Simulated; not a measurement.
**AlN (F-43m): relaxation of cell and ions from a Python script**

What cell does AlN (F-43m) relax to? A script is to give a relaxation of cell and ions; the system is AlN (F-43m).

Computed with an electronic-structure code, driven from Python. Level of theory: DFT PBE+D3(BJ), plane waves, PAW.

## (1) Starting point

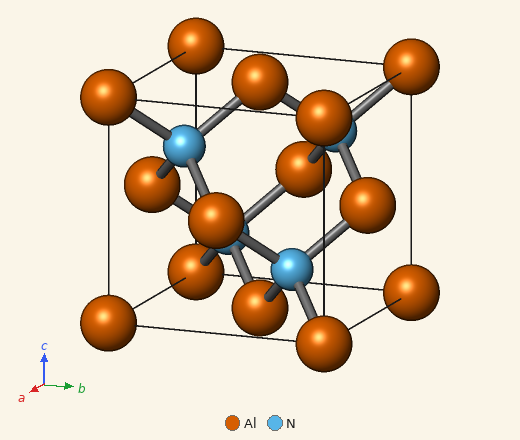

The structure that the script starts from, seen slightly off an axis (aluminium orange, nitrogen blue). The cell is the conventional one. Atoms on cell faces are repeated.

The script reads POSCAR:

```text
AlN
1.0
   0.00000000    2.18399356    2.18399356
   2.18399356    0.00000000    2.18399356
   2.18399356    2.18399356    0.00000000
Al N
1 1
Direct
   0.00000000    0.00000000    0.00000000
   0.75000000    0.75000000    0.75000000
```

## (2) Script

aln_vcrelax.py reads:

```python
"""Relax cell and ions of AlN."""

from pathlib import Path

import dft as az
from ase import Atoms
from ase.io import read
from ase.neighborlist import neighbor_list
import matplotlib.pyplot as plt
import numpy as np

FUNCTIONAL = "pbe"
VDW = "d3bj"
FORCE_TOL = 0.05

def edges_and_angles(cell):
    cell = np.asarray(cell)
    a, b, c = np.linalg.norm(cell, axis=1)
    cosines = cell[1] @ cell[2] / (b * c), cell[0] @ cell[2] / (a * c), cell[0] @ cell[1] / (a * b)
    return (a, b, c, *np.degrees(np.arccos(cosines)))

atoms = read("POSCAR", format="vasp")
xtal = az.Crystal.from_ase(atoms)

# only the volume may change
model = (
    xtal.calculation()
    .functional(FUNCTIONAL, dispersion=VDW)
    .pseudopotentials("paw")
    .kpoints(8, center="gamma")
    .occupations(az.OccupationsMethod.FIXED)
    .relax(force_tolerance=FORCE_TOL, fix_cell=["shape"])
    .potential_components()
)
steps = []


def follow(event):
    if event["event"] != "relax_step":
        return
    row = event["data"]
    steps.append(row)
    print(f"step {row['step']:3d}  E = {row['lagrangian_ev']:.5f} eV  largest force component = {row['allowed_force_max_ev_ang']:.4f} eV/A  P = {row['pressure_gpa']:.3f} GPa")


result = model.session().plan(threads=1).execute(on_event=follow)
data = result.report

first, last = steps[0], steps[-1]
symbols = [site.symbol for site in result.lattice.sites]
print(f"energy gained {first['lagrangian_ev'] - last['lagrangian_ev']:.4f} eV in {len(steps) - 1} steps")
for label, vectors in (("before", first["cell_ang"]), ("after", result.lattice.cell_ang)):
    print(label, "a b c (A) {:.4f} {:.4f} {:.4f}  angles {:.2f} {:.2f} {:.2f}".format(*edges_and_angles(vectors)), f" V = {abs(np.linalg.det(vectors)):.3f} A^3")
print("final stress xx yy zz (GPa, compression positive):", np.round(np.diag(data["stress_gpa"]), 3) + 0.0)

final = Atoms(symbols, positions=last["positions_ang"], cell=result.lattice.cell_ang, pbc=True)
i, j, d = neighbor_list("ijd", final, 4.5)
print("neighbours within 1.2 times the shortest distance of each atom (A)")
for atom in range(len(final)):
    near = [m for m in np.argsort(d) if i[m] == atom]
    shell = [m for m in near if d[m] < 1.2 * d[near[0]]]
    print(f"{symbols[atom]}{atom} ({len(shell)}):", ", ".join(f"{symbols[j[m]]} {d[m]:.3f}" for m in shell))

print("atom   start x y z (A)              end x y z (A)")
for symbol, a, b in zip(symbols, first["positions_ang"], last["positions_ang"]):
    print(f"{symbol:3s}", " ".join(f"{v:8.4f}" for v in a), "  ", " ".join(f"{v:8.4f}" for v in b))

fig, (top, bottom) = plt.subplots(2, 1, sharex=True, figsize=(4.5, 4))
top.plot([s["lagrangian_ev"] - last["lagrangian_ev"] for s in steps], "o-")
top.set_ylabel("E - E(final) (eV)")
bottom.semilogy([max(s["allowed_force_max_ev_ang"], 1e-6) for s in steps], "s-")
bottom.set(xlabel="step", ylabel="largest force (eV/A)")
fig.tight_layout()
fig.savefig("relax.png", dpi=100)

n_atoms = len(data["lattice"]["sites"])
print("F =", round(data["free_energy_ev"], 4), "eV for", n_atoms, "atoms")
print("E(sigma -> 0) =", round(data["energy_sigma0_ev"], 4), "eV, TS =", round(data["entropy_ts_ev"], 5), "eV")
print("closed by", data["closed_by"], "after", data["n_iterations"], "iterations")

folder = Path(result.write_results("parts"))
text = (folder / "v_comp_z.tsv").read_text().splitlines()
rows = np.array([line.split() for line in text if not line.startswith("#")], dtype=float)
print(text[0])
print(np.array2string(rows[:: max(len(rows) // 12, 1)], precision=3, suppress_small=True))
```

## (3) The calls as engine input

The engine receives this input:

```yaml
crystal:
  lattice:
    - [0.0, 2.18399356, 2.18399356]
    - [2.18399356, 0.0, 2.18399356]
    - [2.18399356, 2.18399356, 0.0]
  atoms:
    - { symbol: Al, position: [0.0, 0.0, 0.0] }
    - { symbol: "N", position: [0.75, 0.75, 0.75] }
kpoints:
  mp_grid:
    grid: [8, 8, 8]
    shift: [0.0, 0.0, 0.0]
hamiltonian:
  xc: pbe
  dispersion: d3bj
  pseudopotentials:
    kind: paw
scf:
  occupations:
    method: fixed
relax:
  f_tol: 0.05
  cell:
    fix: [shape]
output:
  write_potential_components: true
```

## (4) Launch

The run is started by

```
$ python aln_vcrelax.py
```

What it wrote:

```text
DeckWarning: basis.ecutwfc = 420 eV, auto-derived from the records' recommended cutoffs: set by Al (normal level)
step   1  E = -924.74280 eV  largest force component = 0.0000 eV/A  P = 0.591 GPa
step   2  E = -924.74279 eV  largest force component = 0.0000 eV/A  P = 0.294 GPa
step   3  E = -924.74272 eV  largest force component = 0.0000 eV/A  P = -0.003 GPa
step   4  E = -924.74306 eV  largest force component = 0.0000 eV/A  P = 0.018 GPa
energy gained 0.0003 eV in 3 steps
before a b c (A) 3.0886 3.0886 3.0886  angles 60.00 60.00 60.00  V = 20.835 A^3
after a b c (A) 3.0916 3.0916 3.0916  angles 60.00 60.00 60.00  V = 20.894 A^3
final stress xx yy zz (GPa, compression positive): [0.018 0.018 0.018]
neighbours within 1.2 times the shortest distance of each atom (A)
Al0 (4): N 1.893, N 1.893, N 1.893, N 1.893
N1 (4): Al 1.893, Al 1.893, Al 1.893, Al 1.893
atom   start x y z (A)              end x y z (A)
Al    0.0000   0.0000   0.0000     -0.0000  -0.0000  -0.0000
N     3.2760   3.2760   3.2760      3.2791   3.2791   3.2791
F = -924.7431 eV for 2 atoms
E(sigma -> 0) = -924.7431 eV, TS = 0.0 eV
closed by deck_thresholds after 4 iterations
# z_ang	v_loc[eV]	v_h[eV]	v_xc[eV]
[[  0.      2.072   0.081 -12.145]
 [  0.258   7.256  -4.135 -10.809]
 [  0.515  10.765  -7.066  -9.29 ]
 [  0.773  13.428  -8.196  -8.351]
 [  1.031  14.987  -7.397  -8.364]
 [  1.288  14.004  -4.822  -8.846]
 [  1.546   9.565  -0.893  -9.764]
 [  1.803   1.828   3.575 -10.916]
 [  2.061  -6.463   7.305 -11.846]
 [  2.319 -11.534   8.989 -12.498]
 [  2.576 -10.685   7.972 -13.027]
 [  2.834  -4.92    4.588 -12.971]]
```

(Warnings from the package without file and line.)

It took 7.5 s on 1 thread of Intel Xeon Platinum 8259CL at 2.50GHz (Skylake/Cascade Lake), shared host; peak memory 0.46 GiB.

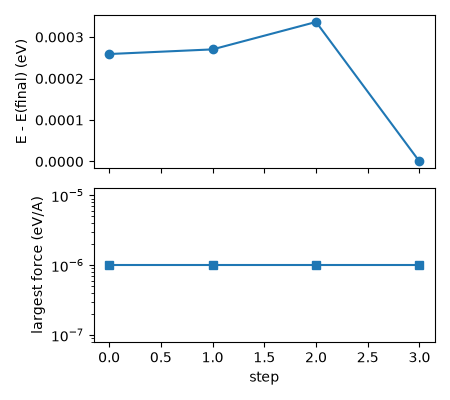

relax.png, as the script drew it.

## (5) What the engine kept of the run

The report of the run holds:

| item | value |
| --- | --- |
| SCF cycles in all | 17 |
| k-points solved | 29 |
| plane waves | 411 |
| bands | 8 |
| valence electrons | 8 |
| free energy (eV) | -924.74306 |
| Fermi level (eV) | 6.941 |
| lowest empty less highest filled level on the mesh, by band count (eV) | 3.324 |
| pressure (GPa; positive when compressed) | 0.02 |

## (6) How the relaxation went

The steps of the relaxation:

```
step  E - E(step 1) (eV/cell)  largest force component (eV/Å)  pressure (GPa)  volume (Å³)
   1                   0.0000                          0.0000            0.59        20.83
   2                   0.0000                          0.0000            0.29        20.86
   3                   0.0001                          0.0000            0.00        20.89
   4                  -0.0003                          0.0000            0.02        20.89
```

Step 1 is the start. Step 4 repeats the geometry before it on a plane-wave basis chosen anew for that cell, so its energy need not be comparable with the rows above.

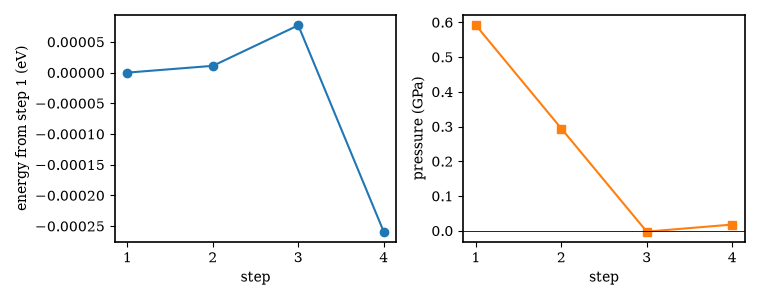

Energy and pressure along the relaxation.

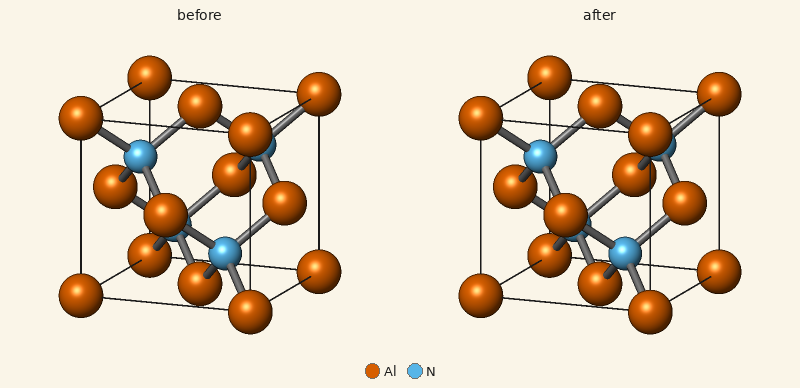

Before and after, at one scale. The change is too small to see at this scale.

Lengths and angles in the start's conventional setting:

|  | before | after | change |
| --- | --- | --- | --- |
| a (Å) | 4.368 | 4.372 | +0.1 % |
| b (Å) | 4.368 | 4.372 | +0.1 % |
| c (Å) | 4.368 | 4.372 | +0.1 % |
| volume (Å³/atom) | 10.42 | 10.45 | +0.3 % |
| shortest distance (Å) | 1.891 | 1.893 | +0.1 % |
| space group (0.01 Å) | F-43m | F-43m | same |

Forces and stress were held to the start's 24 operations: a distortion of lower symmetry was not tested.

## (7) What came out

```
                                         quantity                                                                      value
                                      free energy                                           -924.7431 eV (-462.3715 eV/atom)
                          moves of the relaxation                                                                          2
energy gained (ahead of the last change of basis)                                                               0.0 meV/atom
                     last largest force component                                                                0.0000 eV/Å
                        relaxed conventional cell  a = 4.372 Å, b = 4.372 Å, c = 4.372 Å, α = 90.00°, β = 90.00°, γ = 90.00°
                           space group at the end                                                                      F-43m
```

The volume grew by 0.3 % over 2 moves, and the space group stayed F-43m. Caveats:
- Forces vanish by symmetry, so the ions can't move, and the end may be a saddle.
- Energies along a relaxation are free energies. Rows at an unchanged volume are solved on a plane-wave basis chosen afresh for that cell, so the energy jumps there and such rows are no steps of the walk.
- Edges and angles that the script prints are those of the cell as typed, here a primitive one.
- This cell is a computed structure, which may not be the phase found in nature.
